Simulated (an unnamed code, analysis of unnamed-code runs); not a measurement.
# Al_Sr in SrAl2S4 (Cccm), charge 0, part 2 of 2

Wanted: the geometry of Al_Sr at charge 0 in SrAl2S4 (Cccm), and the states that it brings. We take a cell of 56 host atoms with 1 Sr taken out and 1 Al put in.

unnamed code; plane-wave PAW DFT, PBEsol; relaxation and single points of a defect supercell.

So far: The structure; Geometry, PBEsol.

## Step 3: Single point on the relaxed structure

Level of this step: plane-wave PAW DFT, PBEsol; single point of a neutral defect supercell on the structure relaxed with PBEsol (unnamed code).

This run also reports how far each state near the gap is spread, and the spin density at the nuclei.

q0_M1.point/input.yaml

```yaml
crystal:
  checkpoint: "../q0_M1.relax_smeared.run"
  host: checkpoint
basis:
  ecutwfc: 420
  xc_grid: 2
hamiltonian:
  xc: pbesol
kpoints:
  mp_grid: { grid: [1, 1, 1] }
magnetization:
  spin_polarized: true
  initial_magnetization: 1
  spin_locking: { lock_magnetization: hard }
scf:
  occupations: { method: fermi_dirac, width: 0.01 }
  max_iter: 100
output:
  forces: true
  eigenvalues: true
  charged_corrections:
    epsilon: [5.15, 4.65, 4.64]
    static_epsilon: [9.32, 8.46, 7.92]
    defect_position: [0.875, 0.375, 0.125]
  eigenstates: { localisation: true }
  populations: true
  efg: {}
  band_densities: [{ bands: [v1, v1] }, { bands: [c1, c1] }]
  write_density: true
  write_potential: true
  volumetric_format: npy
checkpoint:
  read: "../q0_M1.relax_smeared.run"
  write: "../q0_M1.point.run"
  compress: false
  write_wavefunctions: false
  write_every: 100000
```

Launch:

```
$ dft run input.yaml --threads 4 --pin off --max-ram 7536MiB --backend cpu --events-out ev --progress --plain --runs-dir out
```

Numbers of over 12 decimals in the logs are rounded to 6 here.

The program printed:

```text
[...]
crystal.checkpoint: the structure is that of <dir>, a `relax` run, at its step 9: its result, under pbesol at a charge of 0 e; 56 atoms read, 0 with a starting moment; crystal.structure_sha256 for this input is
Sr: output.efg is read without spin–orbit coupling, which moves field gradients at and beside such atoms by some per cent and up to a factor of two; PAW files take it under magnetization.noncollinear and magnetization.spin_orbit
[...]
Crystal: 56 atoms, lattice volume = 1277.713 Å³
Basis set: ecut = 420 eV, 24919 PW (Γ), exchange–correlation on 200×162×160 points (8 copies of the dense FFT grid, shifted against one another)
Bands: 213, of which v1, the nominal top of the filled ones, is band 157 counted from 1 (156 counted from 0)
Symmetry: 1 space group operations
[...]
k-points: 1
[...]
Starting moments: Σ|m| = 1 μB on 56 of 56 sites; this step starts from the density that it was given
[...]
SCF iter   1: F=—  HF=-61756.580586 eV  |F-HF|=—  |Δ(HF+E_count)|=         —  Δρ=4.70e-7 (↑4.70e-7 ↓4.62e-7)  dr2=1.21e-8  dr2_m=1.08e-10  M=1.000 μB ∫|m|=1.056 μB  β_m=0.30  ethr=1.22e-11  ⟨swp⟩=6.0  Hψ=1038  notcnv=0
[...]
SCF iter   2: F=-61756.580586 eV  HF=-61756.580586 eV  |F-HF|=5.96e-9  |Δ(HF+E_count)|=   3.39e-9  Δρ=3.54e-7 (↑3.54e-7 ↓3.47e-7)  dr2=7.03e-9  dr2_m=6.13e-11  M=1.000 μB ∫|m|=1.056 μB  ethr=3.88e-12  ⟨swp⟩=7.0  Hψ=2100  notcnv=0
SCF 1 converged in 2 iterations: F = -61756.580586 eV  dr2 = 7.03e-9
[...]
SCF converged after 2 iterations
Magnetization: 1.0000 μB (157.0000 up, 156.0000 down)
Absolute magnetization: 1.0566 μB (∫|ρ↑−ρ↓|, with the PAW one-centre terms)
[...]
Per-site moments (μB) at R_I (Å): [(0.00212847, 1.247611), (0.000384146, 1.263548), (0.298461, 1.077200), [... 53 left out ...]
Free energy (F): -61756.580586 eV
[...]
Internal energy: -61756.580586 eV  (E = F + TS)
E sigma→0 (E₀):  -61756.580586 eV
Fermi energy:    5.954700 (↑ 6.633781, ↓ 5.315713) eV
[...]
--- Forces (eV/Å), atoms counted from 1 ---
  atom   1  Sr    -0.00150093    -0.00355207    -0.00081078
  atom   2  Sr    -0.00077077     0.00110891    -0.00093147
  atom   3  Al     0.00021248     0.00131630    -0.00165104
  [... 11 atoms left out ...]
  atom  15  Al     0.00127311    -0.00279302    -0.00013101
  [... 11 atoms left out ...]
  atom  27  S      0.00058217    -0.00045579    -0.00003520
  [... 3 atoms left out ...]
  atom  31  S     -0.00042008     0.00051978    -0.00064390
  [... 3 atoms left out ...]
  atom  35  S      0.00080736    -0.00128969     0.00033164
  [... 2 atoms left out ...]
  atom  38  S      0.00012611    -0.00011932     0.00109050
  [... 4 atoms left out ...]
  atom  43  S      0.00060552     0.00057960     0.00025226
  atom  44  S      0.00002836    -0.00077483     0.00176328
  atom  45  S     -0.00026399     0.00169209     0.00160907
  [... 1 atom left out ...]
  atom  47  S      0.00165387    -0.00039691    -0.00084704
  [... 9 atoms left out ...]
  max |Σ_I F_I| component: 3.85e-5 eV/Å
--- PAW observables at the nuclei: V_zz in 10²¹ V/m², potentials from the cell's mean, atoms counted from 1 ---
  [... 4 lines on atoms farther from the defect left out ...]
  atom   3  Al V_zz =    +2.060948   η = 0.0341   by run symmetry: allowed
            electrostatic potential = -1224.995248 V   contact ρ = 10049.938183 e/Å³   contact ρ_s (e/Å³): all electrons +13.019591, valence +13.062367
  [... 22 lines on atoms farther from the defect left out ...]
  atom  15  Al V_zz =    +1.165557   η = 0.7888   by run symmetry: allowed
[...]
atom  27  S  V_zz =    -4.347133   η = 0.6701   by run symmetry: allowed
[...]
atom  31  S  V_zz =    -5.466718   η = 0.6015   by run symmetry: allowed
[...]
atom  35  S  V_zz =    -5.465421   η = 0.6011   by run symmetry: allowed
[...]
atom  38  S  V_zz =    -4.350315   η = 0.6723   by run symmetry: allowed
[...]
atom  43  S  V_zz =    -5.651535   η = 0.5129   by run symmetry: allowed
[...]
atom  44  S  V_zz =    -4.374250   η = 0.6666   by run symmetry: allowed
[...]
atom  45  S  V_zz =    -4.381025   η = 0.6655   by run symmetry: allowed
[...]
atom  47  S  V_zz =    -5.655611   η = 0.5104   by run symmetry: allowed
[...]
--- Band table (eV) ---
[...]
--- Löwdin populations: 56 sites ---
  site symbol       q [e]    m [muB]
     0     Sr      8.3148     0.0054
     1     Sr      8.3090     0.0036
     2     Al      2.5839     0.6332
  [... 11 atoms left out ...]
    14     Al      2.4321     0.0010
  [... 11 atoms left out ...]
    26      S      6.3907     0.0484
  [... 3 atoms left out ...]
    30      S      6.4823     0.0070
  [... 3 atoms left out ...]
    34      S      6.4821     0.0071
  [... 2 atoms left out ...]
    37      S      6.3908     0.0484
  [... 4 atoms left out ...]
    42      S      6.4864     0.0031
    43      S      6.3840     0.0437
    44      S      6.3840     0.0436
  [... 1 atom left out ...]
    46      S      6.4864     0.0031
  [... 9 atoms left out ...]
  spilling = 0.012194 (of n_electrons = 313.000000)
--- Band densities, each state counted as filled ---
  window                                       electrons  max residual (eV)  cut levels
  bands: [v1, v1]                    1.000000 + 1.000000             1.2e-5           0
  bands: [c1, c1]                    1.000000 + 1.000000             1.9e-5           0
```

The job ended after 15 s (4 threads of Arm Neoverse V2, shared host; peak memory 1.9 GiB; 56 s of CPU time).

States next to the filling edge at the first k-point, on the run's own zero (eigenstates.tsv). The participation number counts the atoms that a state is spread over, of 56; bands count from 0.

```
spin  band  energy (eV)  occupation  participation  largest share on  share
down   150        4.044        1.00           40.5               S49   0.04
down   151        4.136        1.00           26.6               S40   0.06
down   152        4.217        1.00           33.6               S35   0.06
down   153        4.238        1.00           35.5               S35   0.05
down   154        4.247        1.00           35.0               S31   0.05
down   155        4.337        1.00           17.6               S47   0.11
down   156        6.294        0.00            5.2               Al3   0.41
down   157        7.839        0.00           12.3               Al3   0.25
down   158        8.206        0.00           35.3               Sr6   0.08
down   159        8.252        0.00           44.5               Sr5   0.05
down   160        8.448        0.00           45.4              Al18   0.04
  up   151        4.126        1.00           26.2               S40   0.06
  up   152        4.208        1.00           33.9               S35   0.06
  up   153        4.231        1.00           35.5               S35   0.05
  up   154        4.240        1.00           35.0               S31   0.05
  up   155        4.329        1.00           18.0               S47   0.11
  up   156        5.615        1.00            4.9               Al3   0.43
  up   157        7.652        0.00            8.3               Al3   0.32
  up   158        8.190        0.00           35.6               Sr6   0.08
  up   159        8.242        0.00           43.5               Sr1   0.05
  up   160        8.387        0.00           35.9               Al3   0.09
  up   161        8.436        0.00           33.8               Al3   0.10
```

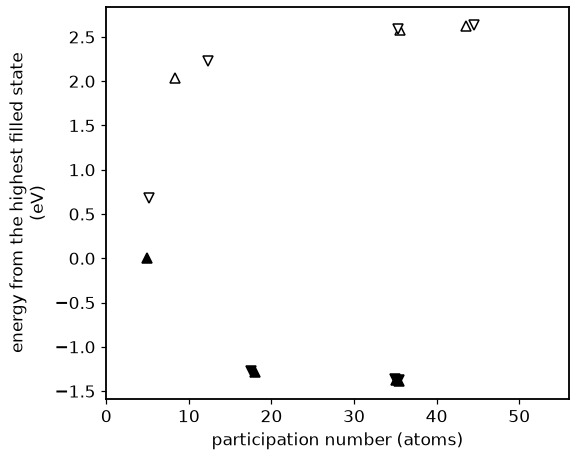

States next to the filling edge at the first k-point: energy against spread. Filled marks are occupied, open marks empty; triangles up and down are the spins.

Under PBEsol at the zone centre alone, the highest filled state is spin up, spread over 5 of 56 atoms, and the lowest empty one, 0.68 eV above it, is spin down, spread over 5 of 56 atoms.

Löwdin populations of the atoms near the centre, and their excess over far atoms of the same element, which can also hold differences between inequivalent host sites (the log counts sites from 0):

| atom | distance from the centre (Å) | electrons | excess |
| --- | --- | --- | --- |
| Al3 | 0.71 | 2.584 | 0.129 |
| S27 | 2.87 | 6.391 | -0.180 |
| S38 | 2.88 | 6.391 | -0.180 |
| S45 | 2.89 | 6.384 | -0.187 |
| S44 | 2.91 | 6.384 | -0.187 |
| S31 | 3.07 | 6.482 | -0.089 |
| S35 | 3.08 | 6.482 | -0.089 |
| S43 | 3.13 | 6.486 | -0.085 |

The largest moments in the atoms' spheres: Al3 0.30, S38 0.04, S27 0.04, S44 0.03, S45 0.03, S35 0.01 μB.

Isotropic hyperfine couplings from the contact spin densities (Fermi contact term with core polarisation, no dipolar part), the largest:

```csv
atom,isotope,distance from the centre (Å),contact spin density (e/Å³),A (MHz)
Al3,27Al,0.71,13.0,2248.9
S44,33S,2.91,0.557,28.4
S45,33S,2.89,0.557,28.3
S38,33S,2.88,0.555,28.2
S27,33S,2.87,0.554,28.2
Al18,27Al,4.61,0.115,19.8
Al16,27Al,4.61,0.114,19.8
Al9,27Al,4.59,0.0731,12.6
Al22,27Al,4.60,0.0730,12.6
S35,33S,3.08,0.123,6.3
```

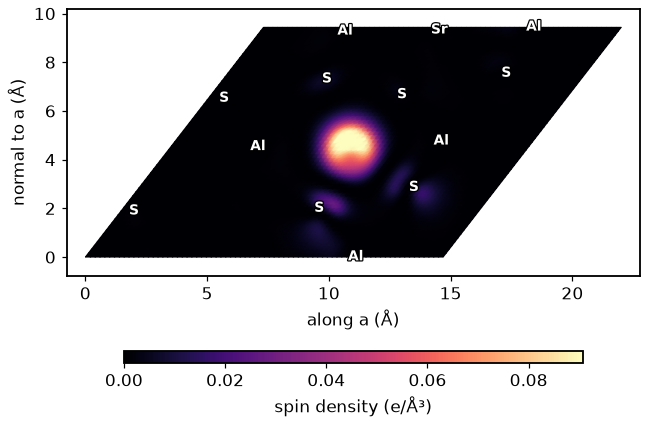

Spin density in the ac plane at fractional y = 0.375, through the centre, with atoms of Sr and Al and S within 0.45 Å of it.

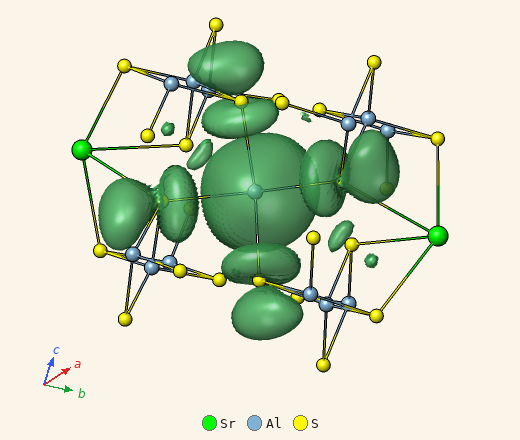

Surface of spin density = 0.005 e/Å³, which holds about 70 % of the integral of its size. Atoms within 5.5 Å of the centre are drawn.

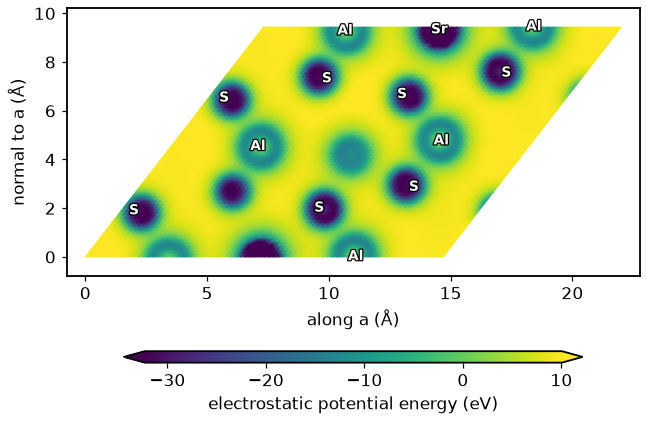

Electrostatic potential energy in the ac plane at fractional y = 0.375, through the centre, with atoms of Sr and Al and S within 0.45 Å of it. With pseudopotentials it is smooth inside the atoms' cores, unlike the true potential.

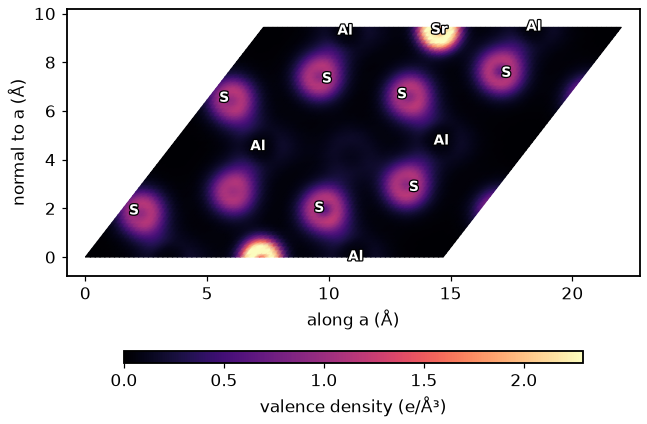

Valence density in the ac plane at fractional y = 0.375, through the centre, with atoms of Sr and Al and S within 0.45 Å of it. It is the smooth field of the valence electrons, not physical close to the nuclei.

## Step 4: Outcome

```yaml
charge: 0
total_moment: 1.00 μB, locked in the input
energy_gained_in_the_first_finished_relaxation_of_this_state_as_set_up: 0.90 eV, from the randomly displaced start
largest_displacement_from_the_ideal_sites: 0.71 Å
neighbours_of_al3: S 2.61, S 2.61, S 2.62, S 2.62, S 3.46, S 3.46 Å
move_of_al3_off_its_site: 0.71 Å
highest_filled_state_at_the_first_k_point: spin up, spread over 5 of 56 atoms
lowest_empty_state_at_the_first_k_point: 0.68 eV above it, spin down, spread over 5 of 56 atoms
largest_contact_hyperfine_coupling: 2249 MHz (27Al, Al3)
```

At charge 0 the cell relaxes by 0.90 eV from its start (a figure that depends in part on that start) in its first finished relaxation; after the last one (PBEsol) atoms stand up to 0.71 Å from the ideal sites; at the first k-point the highest filled state is spread over 5 of 56 atoms and the lowest empty one lies 0.68 eV above it. The energy fell by 0.903 eV from the randomly displaced start; against the sites as typed, Al3 ends farthest off, by 0.71 Å, once the mean shift is taken out. Al3 ends 0.71 Å from where it was put, so the defect's name tells the start alone. What this leaves open: sampling at the zone centre alone can move energies of charged and open-shell states by tenths of an eV or more in cells of this size; PBEsol makes the gap too small and tends to spread out bound carriers.

[Logs are printed without paths, hosts, clocks, repeated set-up lines and the standing remarks that a program may print on its own settings, such as how far it seeks lower states.]

[Hosts, paths, dates, database ids (printed as entryN), source tags and the programs' standing remarks are cut or masked in the printed files.]

[A defect's name tells the site on which it was built; relaxed atoms can leave that site.]

[For some hosts the program warned that the k-mesh of the response run may be too coarse for force constants and the static dielectric constant; such warnings are not shown here.]
